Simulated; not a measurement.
**BN (singlet): trial inputs and their diagnosis at distance B1–N2 = 4.376 Å**

2 inputs are run for BN (singlet) as typed; the log has to tell whether the result can be used and what must change.

Program: an electronic-structure code, Gaussian basis. Level of theory: the settings change from run to run. These are calculated values, not measurements.

23 further runs of the same task are left out: 2 for a known fault of the program, 16 that didn't finish, 5 set aside as unsound or not needed.

### 1 The system

The geometry derives from a PBE0/def2-TZVP stationary point (not a proven minimum). One bond is set to the value named and the two fragments are kept rigid.

2 atoms, charge 0, spin multiplicity 1.

Atoms are counted from 1 here; the program's logs count them from 0.

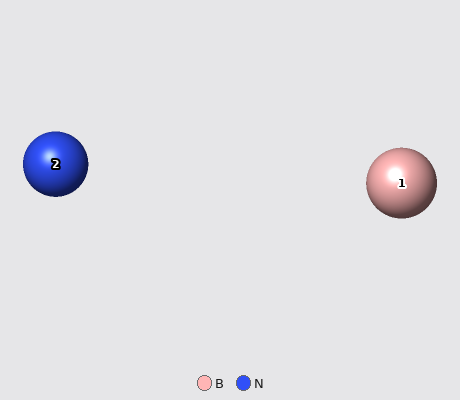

The structure; boron pink, nitrogen blue; atoms are numbered from 1 in the order of the file.

Geometry (Å):

```xyz
2
BN
B     0.0000    0.0000    0.0000
N     0.0000    0.0000    4.3760
```

### 2 Input 1

File in.yaml:

```yaml
crystal:
  periodic: [false, false, false]
  atoms:
    - {symbol: B, position_ang: [0.000000, 0.000000, 0.000000]}
    - {symbol: N, position_ang: [0.000000, 0.000000, 4.376000]}
basis:
  gaussian: {orbitals: 6-31G}
correlation: {active_space: {ras: {orbitals: [4, 0, 12], electrons: 9, max_holes: 2, max_particles: 2}, fixed_orbitals: true}}
accuracy: high
```

Started as:

```console
$ dft run in.yaml --threads 1 --pin off --events-out ev --progress --plain --max-ram 2393MiB
```

Log:

```text
Functional definition: HF
  name "HF"
  cite "Fock, Z. Phys. 61, 126 (1930) doi:10.1007/BF01340294"
  parent pbe
  exchange = exact_x
  correlation = 0
395 factors; integrals over basis functions are off by at most 2.5e-9 eV
mean field evaluation 1: about -2135.7792 eV, gradient 2.1e1 eV
mean field evaluation 2: about -2135.7792 eV, gradient 2.1e1 eV
mean field evaluation 4: about -2136.2959 eV, gradient 1.6e1 eV
mean field evaluation 8: about -2136.2959 eV, gradient 1.6e1 eV
mean field evaluation 16: about -2138.4899 eV, gradient 8.9e-9 eV
mean field evaluation 32: about -2137.7779 eV, gradient 2.1e-1 eV
mean field evaluation 64: about -2137.7815 eV, gradient 6.6e-1 eV
mean field evaluation 96: about -2138.4884 eV, gradient 2.3e-1 eV
mean field evaluation 128: about -2133.0793 eV, gradient 3.4e1 eV
mean field evaluation 160: about -2137.6158 eV, gradient 5.3e-1 eV
mean field evaluation 192: about -2138.0642 eV, gradient 4.1e0 eV
mean field -2138.48991889 eV, -78.5880549985 hartree, gradient 3.7e-8 eV, S^2 0.000000; 17 other end points of the search recorded, 0 dependent functions left out
reference -2138.48991889 eV, -78.5880549985 hartree; 6, 6 occupied and 12, 12 virtual orbitals, 395 factors
Error: 9 electrons in 16 orbitals form no window around the highest filled level of the reference
```

It took 0.21 s on 1 thread of Arm Neoverse V2, shared host.

What is wrong: The run stopped with an error. The electron count of the restricted space is wrong. To mend it, count the correlated electrons again.

### 3 Input 2

File in.yaml:

```yaml
crystal:
  periodic: [false, false, false]
  atoms:
    - {symbol: B, position_ang: [0.000000, 0.000000, 0.000000]}
    - {symbol: N, position_ang: [0.000000, 0.000000, 4.376000]}
basis:
  gaussian: {orbitals: 6-31G}
magnetization: {spin_polarized: false}
correlation: {method: CCSDT(Q), electrons: all}
accuracy: high
output: {forces: true}
```

Same command.

Log:

```text
Error: YAML parse error: error: line 9 column 23: unknown variant `CCSDT(Q)`, expected one of mp2, rpa, ccsd, ccsd_t, bccd, bccd_t, ccsdt, ccsdt_q, ccsdt_q_b, ccsdtq, fci, sc_nevpt2, fic_nevpt4_sd, fic_mrcisd_q, fic_mrcisd_q_relaxed
  --> <input>:9:23
   |
 7 |   gaussian: {orbitals: 6-31G}
 8 | magnetization: {spin_polarized: false}
 9 | correlation: {method: CCSDT(Q), electrons: all}
   |                       ^ unknown variant `CCSDT(Q)`, expected one of mp2, rpa, ccsd, ccsd_t, bccd, bccd_t, ccsdt, ccsdt_q, ccsdt_q_b, ccsdtq, fci, sc_nevpt2, fic_nevpt4_sd, fic_mrcisd_q, fic_mrcisd_q_relaxed
10 | accuracy: high
11 | output: {forces: true}
   |
```

Wall time 0.03 s (1 thread of Arm Neoverse V2, shared host).

Diagnosis: The run was refused. The method's name isn't one that the program knows. Fix: name one from the list in the message.

### 4 How the runs ended

```tsv
input	level	ended	cause	time
1	CISD/6-31G	stopped by an error	the electron count of the restricted space is wrong	0.21 s
2	'CCSDT(Q)'/6-31G	refused	the method's name isn't one that the program knows	0.03 s
```

1 stopped by an error, 1 refused.
